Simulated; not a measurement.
# Polarisability and absorbance of two-dimensional SrH2O2 (model structure)

A sheet has no bulk dielectric constant, so the results for SrH2O2 (model structure) are given per area. The structure is a model built here, which may or may not match a known phase.

Calculated with an electronic-structure code; DFT, PBE, plane-wave PAW, default files, scalar-relativistic, independent-particle optical response without local fields.

## 1. The structure

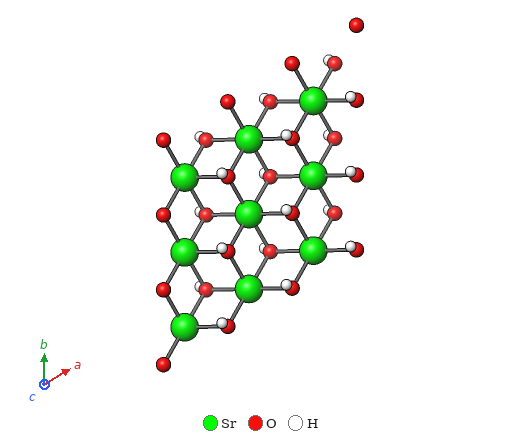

Start, viewed from above; strontium green, oxygen red, hydrogen white. 3×3×1 cells are drawn. Bonds to atoms that aren't drawn are left out. Some periodic images of atoms are drawn too.

The cell holds 5 atoms: 1 Sr, 2 O and 2 H. Cell: a = 3.801 Å, b = 3.801 Å, c = 32.465 Å, α = 90.0°, β = 90.0°, γ = 59.2°. All Ca replaced by Sr in a single layer of CaH2O2. Vacuum lies along c. The height across the vacuum is the one that the program set for its solve, not the one typed.

## 2. Relaxation

The structure was built or cut out here, so it is relaxed before any spectrum is computed.

This step: DFT, PBE, plane-wave PAW, default files, scalar-relativistic, relaxation.

Contents of input.yaml:

```yaml
crystal:
  lattice:
    - [3.80118801, 0.0, 0.0]
    - [1.94411351, 3.26641286, 0.0]
    - [0.0, 0.0, 20.14121473]
  atoms:
    - { symbol: Sr, position: [0.32933318, 0.33209018, 0.5] }
    - { symbol: O, position: [0.0, 0.0, 0.55946762] }
    - { symbol: O, position: [0.66142336, 0.66142336, 0.44053238] }
    - { symbol: H, position: [0.91172372, 0.08850572, 0.60755572] }
    - { symbol: H, position: [0.57291764, 0.74969964, 0.39244428] }
  periodic: [true, true, false]
kpoints:
  mp_grid: { grid: [8, 8, 1] }
scf:
  occupations: { method: fermi_dirac, width: 0.05 }
hamiltonian:
  xc: pbe
  pseudopotentials: { kind: paw }
output:
  forces: true
  stress: true
relax:
  f_tol: 0.02
  max_steps: 50
  cell: {}
```

On the command line:

```bash
dft run input.yaml --threads 4 --pin off --max-ram 8192MiB --backend cpu --events-out ev --progress --plain --runs-dir out
```

Numbers of over 12 decimals in the logs are rounded to 6 here.

The program printed:

```text
Warning: crystal.periodic: the lattice vector that does not repeat stood 0.000° off the slab's normal, 20.141 Å along it as the deck builds it. The run solves the slab on a vector along the normal, 32.465 Å long, with every atom where it was (on the deck's vector they left 15.81 Å outside them, and the widest stretch free of ions among them is 1.20 Å). A fractional position that the run reports is one of the run's ce [...]
crystal.periodic: the lattice vector that does not repeat stood 0.000° off the slab's normal, 20.141 Å along it as the deck builds it. The run solves the slab on a vector along the normal, 32.465 Å long, with every atom where it was (on the deck's vector they left 15.81 Å outside them, and the widest stretch free of ions among them is 1.20 Å). A fractional position that the run reports is one of the run's cell, which [...]
Engine: dft, x86_64-unknown-linux-gnu
Pseudopotentials: kind: paw
Pseudopotential: Sr, paw, valence charge 10, recommended cutoff 420 eV (normal), Sr.paw
Pseudopotential: O, paw, valence charge 6, recommended cutoff 420 eV (normal), O.paw
Pseudopotential: H, paw, valence charge 1, recommended cutoff 420 eV (normal), H.paw
Functional definition: PBE
  parameter kappa = 0.804
  parameter beta = 0.066725
  exchange = pbe_x(kappa = kappa, mu = beta*pi^2/3)
  correlation = pbe_c(beta = beta)
Crystal: 5 atoms, lattice volume = 403.096 Å³
Basis set: ecut = 420 eV, 7901 PW (Γ), exchange–correlation on 54×54×450 points (8 copies of the dense FFT grid, shifted against one another)
Bands: 17, of which v1, the nominal top of the filled ones, is band 12 counted from 1 (11 counted from 0)
Symmetry: 2 space group operations
Space group: C2 (ITA 5), of the structure as read, at distance tolerance 7.4e-5 Å
k-points: 21 of 64 (time reversal used)
Non-local potential: Sr, projectors of the file, l = 0: 3, l = 1: 2, l = 2: 2
Non-local potential: O, projectors of the file, l = 0: 2, l = 1: 2, l = 2: 1
Non-local potential: H, projectors of the file, l = 0: 2, l = 1: 1
PAW form: soft (Blöchl's): semilocal exchange-correlation on the pseudo side does not see the compensation charge
PAW one-centre angular grid: Sr, 110 points (default); XC on 64 Gauss nodes
PAW one-centre angular grid: O, 110 points (default); XC on 64 Gauss nodes
PAW one-centre angular grid: H, 110 points (default); XC on 64 Gauss nodes
Initial density: superposition of atomic densities (neutral atoms: chi_scale 0, normalization atom), corrected by the library's trained network
Initial wavefunctions: pseudopotential atomic-orbital guess
Functional: x = pbe(κ = 0.804, μ = 0.219515), c = pbe(β = 0.066725)
SCF iter   1: F=—  HF=-4714.751700 eV  |F-HF|=—  |Δ(HF+E_count)|=         —  Δρ=1.12e-3  dr2=4.92e-3  ethr=1.77e-3  ⟨swp⟩=11.9  Hψ=3152  notcnv=0
preconditioner: auto → none  [insulator: Δε(μ)=3.671 eV  Ē_g=14.008 eV  σ=0.050 eV  W_gap=1.00  n_scr=16 (ndim 8)  ℏωp=8.7 eV  f_vac=0.806  D(μ)=0.00/eV (n_scr^D=0)  ε∞_Penn≈1.4]
SCF iter   2: F=—  HF=-4714.753592 eV  |F-HF|=—  |Δ(HF+E_count)|=   1.89e-3  Δρ=3.08e-4  dr2=7.23e-4  ethr=2.05e-5  ⟨swp⟩=4.0  Hψ=1085  notcnv=0  defer=18
SCF iter   3: F=—  HF=-4714.753551 eV  |F-HF|=—  |Δ(HF+E_count)|=   4.06e-5  Δρ=2.12e-4  dr2=1.18e-4  ethr=3.01e-6  ⟨swp⟩=2.1  Hψ=484  notcnv=0  defer=18
SCF iter   4: F=—  HF=-4714.753698 eV  |F-HF|=—  |Δ(HF+E_count)|=   1.46e-4  Δρ=1.92e-4  dr2=1.22e-4  ethr=4.93e-7  ⟨swp⟩=2.9  Hψ=680  notcnv=0  defer=20
SCF iter   5: F=—  HF=-4714.753676 eV  |F-HF|=—  |Δ(HF+E_count)|=   2.16e-5  Δρ=3.18e-5  dr2=5.18e-6  ethr=4.93e-7  ⟨swp⟩=2.1  Hψ=478  notcnv=0  defer=20
SCF iter   6: F=—  HF=-4714.753680 eV  |F-HF|=—  |Δ(HF+E_count)|=   3.78e-6  Δρ=6.07e-6  dr2=1.43e-7  ethr=2.16e-8  ⟨swp⟩=3.6  Hψ=794  notcnv=0  defer=21
SCF iter   7: F=-4714.753680 eV  HF=-4714.753680 eV  |F-HF|=2.94e-8  |Δ(HF+E_count)|=   1.28e-7  Δρ=2.11e-6  dr2=1.76e-8  ethr=4.17e-10  ⟨swp⟩=6.2  Hψ=1528  notcnv=0
SCF 1 converged in 7 iterations: F = -4714.753680 eV  dr2 = 1.76e-8
  greatest PAW one-centre occupation: 0.987 electrons in one spin orbital (limit 2), on the Sr atom at site 0 (counted from 0), in its partial waves of l = 0
relax step   1: F+E_penalty+E_count = -4714.75368000 eV  Δ(F+E_penalty+E_count) = +0.000e0 eV  max|allowed force component| = 2.334e0 eV/Å  Δτ_max = 0.0000 Å  P = +1.844 N/m  Ω = 403.096 Å³  fix = [c, alpha, beta]  reactions: c +0.000 N/m; alpha +0.000, beta +0.000 N/m/rad  (7 SCF iters, dr2 threshold 1.00e-7 eV, accepted)
Crystal: 5 atoms, lattice volume = 416.656 Å³
Basis set: ecut = 420 eV, 8145 PW (Γ), exchange–correlation on 54×54×450 points (8 copies of the dense FFT grid, shifted against one another)
Initial density: handed on by an earlier stage of this run
Initial wavefunctions: those handed on with the density
iter 1 solved again at ethr=1.06e-3 eV; its pass at ethr=3.10e-3 eV (dr2=2.55e-1 eV) is discarded
SCF iter   1: F=—  HF=-4714.873474 eV  |F-HF|=—  |Δ(HF+E_count)|=         —  Δρ=1.12e-2  dr2=2.53e-1  ethr=1.06e-3  ⟨swp⟩=1.0  Hψ=2866  notcnv=0
preconditioner: auto → none  [insulator: Δε(μ)=3.538 eV  Ē_g=13.817 eV  σ=0.050 eV  W_gap=1.00  n_scr=16 (ndim 8)  ℏωp=8.5 eV  f_vac=0.806  D(μ)=0.00/eV (n_scr^D=0)  ε∞_Penn≈1.4]
SCF iter   2: F=—  HF=-4714.832751 eV  |F-HF|=—  |Δ(HF+E_count)|=   4.07e-2  Δρ=4.68e-3  dr2=3.16e-2  ethr=1.05e-3  ⟨swp⟩=3.5  Hψ=669  notcnv=0
SCF iter   3: F=—  HF=-4714.837678 eV  |F-HF|=—  |Δ(HF+E_count)|=   4.93e-3  Δρ=2.12e-3  dr2=1.07e-2  ethr=1.32e-4  ⟨swp⟩=4.0  Hψ=849  notcnv=0
SCF iter   4: F=—  HF=-4714.837455 eV  |F-HF|=—  |Δ(HF+E_count)|=   2.23e-4  Δρ=9.49e-4  dr2=2.49e-3  ethr=4.45e-5  ⟨swp⟩=2.0  Hψ=652  notcnv=0
SCF iter   5: F=—  HF=-4714.837034 eV  |F-HF|=—  |Δ(HF+E_count)|=   4.21e-4  Δρ=1.58e-4  dr2=4.15e-5  ethr=1.04e-5  ⟨swp⟩=2.1  Hψ=533  notcnv=0
SCF iter   6: F=—  HF=-4714.837045 eV  |F-HF|=—  |Δ(HF+E_count)|=   1.14e-5  Δρ=3.21e-5  dr2=1.92e-6  ethr=1.73e-7  ⟨swp⟩=2.2  Hψ=617  notcnv=0
SCF iter   7: F=-4714.837046 eV  HF=-4714.837046 eV  |F-HF|=2.10e-9  |Δ(HF+E_count)|=   9.92e-7  Δρ=5.04e-6  dr2=5.87e-8  ethr=2.08e-9  ⟨swp⟩=6.9  Hψ=1636  notcnv=0
SCF 2 converged in 7 iterations: F = -4714.837046 eV  dr2 = 5.87e-8
relax step   2: F+E_penalty+E_count = -4714.83704631 eV  Δ(F+E_penalty+E_count) = -8.337e-2 eV  max|allowed force component| = 2.144e0 eV/Å  Δτ_max = 0.1946 Å  P = +0.301 N/m  Ω = 416.656 Å³  energy of the carried Pulay correction = -6.865e-3 eV  fix = [c, alpha, beta]  reactions: c +0.000 N/m; alpha +0.000, beta +0.000 N/m/rad  (7 SCF iters, dr2 threshold 5.00e-7 eV, accepted)
Crystal: 5 atoms, lattice volume = 411.452 Å³
[...]
SCF iter   5: F=—  HF=-4714.687670 eV  |F-HF|=—  |Δ(HF+E_count)|=   1.53e-4  Δρ=8.78e-5  dr2=1.10e-5  ethr=2.28e-6  ⟨swp⟩=2.2  Hψ=535  notcnv=0  defer=7
SCF iter   6: F=—  HF=-4714.687671 eV  |F-HF|=—  |Δ(HF+E_count)|=   3.70e-7  Δρ=1.23e-5  dr2=3.08e-7  ethr=2.08e-9  ⟨swp⟩=5.6  Hψ=2025  notcnv=0
SCF iter   7: F=-4714.687671 eV  HF=-4714.687671 eV  |F-HF|=4.91e-11  |Δ(HF+E_count)|=   5.68e-8  Δρ=2.17e-6  dr2=9.62e-9  ethr=1.28e-9  ⟨swp⟩=3.5  Hψ=1532  notcnv=0
SCF 3 converged in 7 iterations: F = -4714.687671 eV  dr2 = 9.62e-9
relax step   3: F+E_penalty+E_count = -4714.68767092 eV  Δ(F+E_penalty+E_count) = +1.494e-1 eV  max|allowed force component| = 4.193e0 eV/Å  Δτ_max = 0.1694 Å  P = +1.318 N/m  Ω = 411.452 Å³  energy of the carried Pulay correction = -4.257e-3 eV  fix = [c, alpha, beta]  (7 SCF iters, dr2 threshold 5.00e-7 eV, rejected (line search))
[...]
relax step   4: F+E_penalty+E_count = -4714.95924196 eV  Δ(F+E_penalty+E_count) = -1.222e-1 eV  max|allowed force component| = 5.028e-1 eV/Å  Δτ_max = 0.0825 Å  P = +0.459 N/m  Ω = 418.742 Å³  energy of the carried Pulay correction = -7.901e-3 eV  fix = [c, alpha, beta]  reactions: c +0.000 N/m; alpha +0.000, beta +0.000 N/m/rad  (9 SCF iters, accepted)
[...]
relax step   5: F+E_penalty+E_count = -4714.97027492 eV  Δ(F+E_penalty+E_count) = -1.103e-2 eV  max|allowed force component| = 1.423e-2 eV/Å  Δτ_max = 0.0598 Å  P = -0.056 N/m  Ω = 427.160 Å³  energy of the carried Pulay correction = -1.203e-2 eV  fix = [c, alpha, beta]  reactions: c -0.000 N/m; alpha -0.000, beta -0.000 N/m/rad  (6 SCF iters, dr2 threshold 5.00e-7 eV, accepted)
[...]
relax step   6: F+E_penalty+E_count = -4714.97089148 eV  Δ(F+E_penalty+E_count) = -6.166e-4 eV  max|allowed force component| = 2.222e-3 eV/Å  Δτ_max = 0.0101 Å  P = -0.008 N/m  Ω = 426.483 Å³  energy of the carried Pulay correction = -1.170e-2 eV  fix = [c, alpha, beta]  reactions: c +0.000 N/m; alpha -0.000, beta -0.000 N/m/rad  (6 SCF iters, dr2 threshold 1.20e-8 eV, accepted)
[...]
relax step   7: F+E_penalty+E_count = -4714.98790954 eV  Δ(F+E_penalty+E_count) = -1.702e-2 eV  max|allowed force component| = 4.698e-3 eV/Å  Δτ_max = 0.0000 Å  P = +0.233 N/m  Ω = 426.483 Å³  fix = [c, alpha, beta]  reactions: c +0.000 N/m; alpha +0.000, beta +0.000 N/m/rad  stress off target by 2.77e-1 N/m on what of the cell is left free  SCF on the basis re-selected at this cell (its energy is not comparable with the rows above)  (7 SCF iters)
[...]
relax step   8: F+E_penalty+E_count = -4714.98726896 eV  Δ(F+E_penalty+E_count) = +6.406e-4 eV  max|allowed force component| = 9.663e-4 eV/Å  Δτ_max = 0.0056 Å  P = +0.050 N/m  Ω = 429.363 Å³  energy of the carried Pulay correction = -1.483e-3 eV  fix = [c, alpha, beta]  reactions: c +0.000 N/m; alpha +0.000, beta +0.000 N/m/rad  (5 SCF iters, dr2 threshold 9.33e-8 eV, accepted)
[...]
relax step   9: F+E_penalty+E_count = -4714.98688139 eV  Δ(F+E_penalty+E_count) = +3.876e-4 eV  max|allowed force component| = 4.407e-3 eV/Å  Δτ_max = 0.0021 Å  P = +0.005 N/m  Ω = 430.174 Å³  energy of the carried Pulay correction = -1.914e-3 eV  fix = [c, alpha, beta]  reactions: c +0.000 N/m; alpha +0.000, beta +0.000 N/m/rad  (6 SCF iters, dr2 threshold 4.03e-9 eV, accepted)
iter 1 solved again at ethr=2.16e-6 eV; its pass at ethr=3.10e-3 eV (dr2=5.19e-4 eV) is discarded
SCF iter   1: F=—  HF=-4714.987813 eV  |F-HF|=—  |Δ(HF+E_count)|=         —  Δρ=4.94e-5  dr2=6.99e-7  ethr=2.16e-6  ⟨swp⟩=4.6  Hψ=4443  notcnv=0
eigensolver tolerance schedule: the retry pair's looser diagonalisation over-reported the residual by 741.64 of it (diagonalisation noise at 1.07 of the residual, at the tolerance the schedule requests for it); recorded, not acted on — ethr = c·dr2/N_el stays at c = 1.0e-1
preconditioner: auto → none  [insulator: Δε(μ)=3.712 eV  Ē_g=13.983 eV  σ=0.050 eV  W_gap=1.00  n_scr=16 (ndim 8)  ℏωp=8.4 eV  f_vac=0.812  D(μ)=0.00/eV (n_scr^D=0)  ε∞_Penn≈1.4]
SCF iter   2: F=—  HF=-4714.988543 eV  |F-HF|=—  |Δ(HF+E_count)|=   7.30e-4  Δρ=2.43e-5  dr2=2.30e-7  ethr=2.91e-9  ⟨swp⟩=4.0  Hψ=911  notcnv=0
SCF iter   3: F=—  HF=-4714.988847 eV  |F-HF|=—  |Δ(HF+E_count)|=   3.04e-4  Δρ=1.06e-5  dr2=7.28e-8  ethr=9.58e-10  ⟨swp⟩=2.1  Hψ=642  notcnv=0  defer=1
SCF iter   4: F=—  HF=-4714.988958 eV  |F-HF|=—  |Δ(HF+E_count)|=   1.11e-4  Δρ=1.16e-6  dr2=2.28e-9  ethr=3.03e-10  ⟨swp⟩=2.3  Hψ=627  notcnv=0  defer=1
SCF iter   5: F=—  HF=-4714.988961 eV  |F-HF|=—  |Δ(HF+E_count)|=   3.06e-6  Δρ=2.75e-7  dr2=8.51e-11  ethr=9.48e-12  ⟨swp⟩=3.9  Hψ=733  notcnv=0  defer=2
SCF iter   6: F=-4714.988962 eV  HF=-4714.988962 eV  |F-HF|=3.17e-8  |Δ(HF+E_count)|=   3.91e-7  Δρ=4.60e-8  dr2=4.58e-12  ethr=1.00e-12  ⟨swp⟩=10.0  Hψ=2341  notcnv=0
SCF 10 converged in 6 iterations: F = -4714.988962 eV  dr2 = 4.58e-12
relax step  10: F+E_penalty+E_count = -4714.98896156 eV  Δ(F+E_penalty+E_count) = -2.080e-3 eV  max|allowed force component| = 4.734e-3 eV/Å  Δτ_max = 0.0000 Å  P = +0.015 N/m  Ω = 430.174 Å³  fix = [c, alpha, beta]  reactions: c +0.000 N/m; alpha +0.000, beta +0.000 N/m/rad  stress off target by 1.99e-2 N/m on what of the cell is left free  SCF on the basis re-selected at this cell (its energy is not comparable with the rows above)  (6 SCF iters)
basis re-selected at this cell: Δ(F+E_penalty+E_count) = -2.080e-3 eV, ΔP = +0.010 N/m vs the last step (what re-selecting the basis moved, of the pressure what is left beyond the Pulay correction that the steps carried, after the strain that the cell walked since its last selection, with what the two solves' SCF thresholds leave and, on support functions, any second-order correction that the steps lacked; it is no m [...]
SCF converged after 6 iterations
Free energy (F): -4714.988962 eV
Harris-Foulkes:  -4714.988962 eV  (|F-HF|=3.17e-8)
Internal energy: -4714.988962 eV  (E = F + TS)
E sigma→0 (E₀):  -4714.988962 eV
Fermi energy:    -3.097766 eV
--- Per-component energies (eV) ---
  E_band       = -353.170917
  E_kinetic    = 625.172682
  E_local      = -28409.566516  (includes V_loc(G=0)·N_el)
  E_nonlocal   = 301.959483
  E_hartree    = 13808.941252
  E_xc         = -339.825066
  E_vxc        = -374.568239  (∫ρ·V_xc dr)
  E_paw        = -3012.385330  (= ΣΔE_a)
  E_vpaw       = -114.053352  (= ΣTr[D̂ρ^β])
  E_aug_tail   = 0.002375  (compensation charges beyond the density's cutoff)
  E_ewald      = 12310.712158
  E_smearing   = -0.000000  (= −TS)
  E_closure    = -0.000000  (closes the sum)
  Σ components = -4714.988962   (vs F -4714.988962, Δ=0.00e0)
--- Forces (eV/Å), atoms counted from 1 ---
  atom   1  Sr    -0.00015113     0.00026582    -0.00000000
  atom   2  O      0.00029953    -0.00001212     0.00473354
  atom   3  O     -0.00014278    -0.00026359    -0.00473354
  atom   4  H     -0.00003079    -0.00001097    -0.00306987
  atom   5  H      0.00002517     0.00002084     0.00306987
  max |Σ_I F_I| component: 1.82e-8 eV/Å
--- 2D stress c σ (N/m, compression-positive) ---
        0.011876      -0.004574       0.000000
       -0.004574       0.017321      -0.000000
        0.000000      -0.000000       0.000000
  P = ½ c Tr σ = 0.0146 N/m
--- Relaxed structure (8 steps of the walk, 7 accepted, 2 SCFs on fresh bases) ---
  F+E_penalty+E_count = -4714.98896156 eV   max|allowed force component| = 4.734e-3 eV/Å   (the final SCF, on the basis selected at the relaxed cell)
  cell:  # Å, volume = 430.1744 Å³
    - [3.911835, -0.025306, 0]
    - [1.978958, 3.374437, 0]
    - [0, 0, 32.465211]
  atoms:
    - { symbol: Sr, position: [0.295091, 0.366332, 0.310197] }
    - { symbol: O, position: [-0.038237, 0.033045, 0.346615] }
    - { symbol: O, position: [0.628378, 0.699660, 0.273779] }
    - { symbol: H, position: [0.961793, 0.033051, 0.376426] }
    - { symbol: H, position: [0.628373, 0.699630, 0.243967] }
```

The job ended after 17 s (4 threads of Intel Xeon 6975P-C (Granite Rapids), shared host; peak memory 0.72 GiB; 61 s of CPU time).

With the open boundary the program solves in a cell lengthened to 32.5 Å along the normal; volumes below are of that cell.

The steps of the relaxation:

```csv
step,energy less that of the first step (eV),largest force component (eV/Å),volume (Å³)
1,0.0000,2.3342,403.10
2,-0.0834,2.1442,416.66
3,0.0660,4.1933,411.45
4,-0.2056,0.5028,418.74
5,-0.2166,0.0142,427.16
6,-0.2172,0.0022,426.48
7*,-0.2342,0.0047,426.48
8,-0.2336,0.0010,429.36
9,-0.2332,0.0044,430.17
10*,-0.2353,0.0047,430.17
```

Relaxation steps marked * repeat the geometry before them on a plane-wave basis chosen anew for their cell, so energy and pressure can jump there. Relaxation step 3 was tried and not accepted.

The run keeps the 2 symmetry operations that it works with, so distortions that break them were not tested.

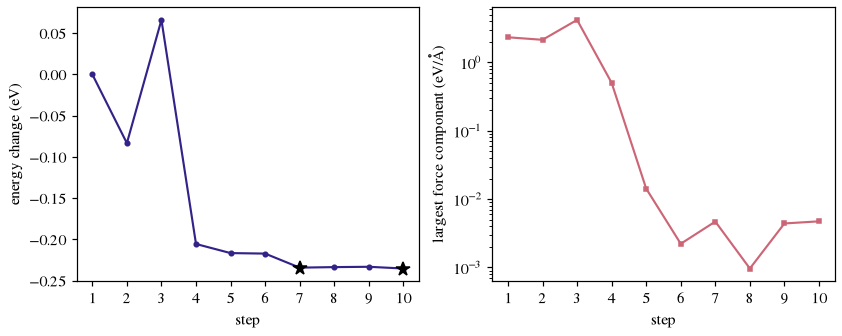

Energy and largest force along the relaxation. Stars mark steps on a basis chosen anew.

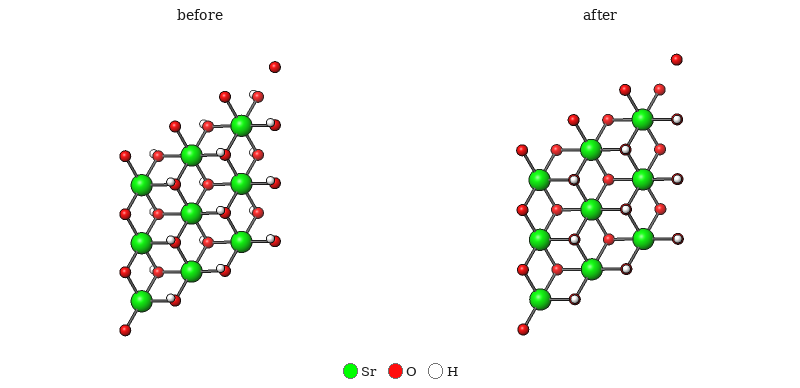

Before and after, at one scale. Bonds to atoms that aren't drawn are left out.

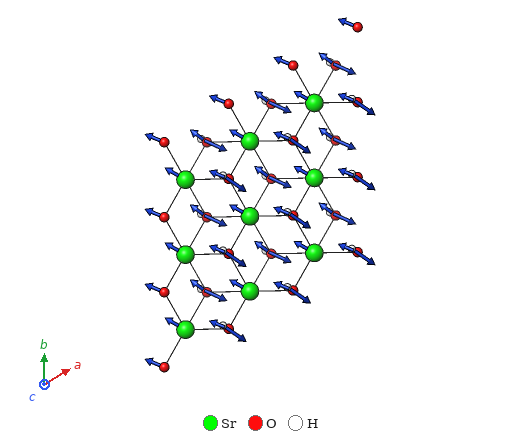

Displacements in the relaxation, exaggerated, measured against the changing cell; the longest in the cell stands for 0.21 Å. Bonds to atoms that aren't drawn are left out. 3×3×1 cells are drawn. Some periodic images of atoms are drawn too.

```csv
cell as run,before,after,change
a (Å),3.801,3.912,+2.9 %
b (Å),3.801,3.912,+2.9 %
γ (°),59.24,59.98,+1.3 %
```

The atoms that moved most (Å, along periodic axes as changes of fractional coordinates times the final cell, across vacuum about the mean position):

```csv
atom,dx,dy,dz,length
H5,0.118,-0.170,0.016,0.208
H4,0.086,-0.188,-0.016,0.208
O2,-0.084,0.112,-0.015,0.141
O3,-0.054,0.130,0.015,0.141
Sr1,-0.066,0.116,0.000,0.134
```

Final coordinates:

```xyz
5
Lattice="3.9118 -0.0253 0.0000 1.9790 3.3744 0.0000 0.0000 0.0000 32.4652" Properties=species:S:1:pos:R:3
Sr    1.8793    1.2287   10.0706
O    -0.0842    0.1125   11.2529
O     3.8427    2.3451    8.8883
H     3.8278    0.0872   12.2208
H     3.8426    2.3450    7.9204
```

The relaxation ends with a largest force component of 0.0047 eV/Å.

(Continued in part 2 of 2.)

[Logs are printed without paths, hosts, clocks, repeated set-up lines and the standing remarks that a program may print on its own settings, such as how far it seeks lower states.]

[Hosts, paths, dates, database ids (printed as entryN), source tags and the programs' standing remarks are cut or masked in the printed files.]
